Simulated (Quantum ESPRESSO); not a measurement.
# RbCl: infrared lines

RbCl, cubic, space group Fm3̄m (No. 225), with a = 6.378 Å. The modes were computed with LDA in Quantum ESPRESSO (a plane-wave cutoff of 762 eV and 6 × 6 × 6 k-points), at the computed lattice constants. Each line is drawn with a width of 4 cm⁻¹, chosen for the plot; the lines are those of transverse modes, and the longitudinal ones of polar modes lie higher.

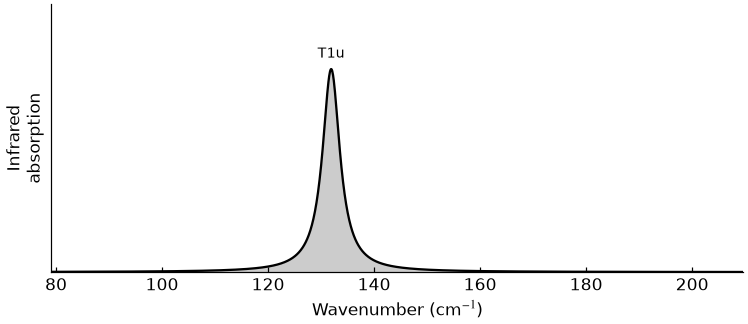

With two atoms in the primitive cell there are 3 optical modes. The two transverse ones lie at 131.9 cm⁻¹; the longitudinal one is lifted by its electric field.

Measured cost of this study's runs, whether or not they are used above (LDA, RbCl, 2 atoms, k-mesh 6×6×6, cutoff 56 Ry), on shared hosts:

| program | run | hardware | wall time |
| --- | --- | --- | --- |
| Quantum ESPRESSO's pw.x | SCF | 2 MPI ranks of Intel Xeon Platinum 8559C (Emerald Rapids) | 5.3 s |
| Quantum ESPRESSO's ph.x | phonons by linear response | 2 MPI ranks of Intel Xeon Platinum 8559C (Emerald Rapids) | 3.9 min |
| Quantum ESPRESSO's dynmat.x | zone-centre modes, IR and Raman | 1 thread of Intel Xeon Platinum 8559C (Emerald Rapids) | 0.6 s |

Each time is that of one step. Some steps read the files of earlier runs, which need not all be listed here.

[This study's Quantum ESPRESSO runs used a patched development version (8.0dev).]
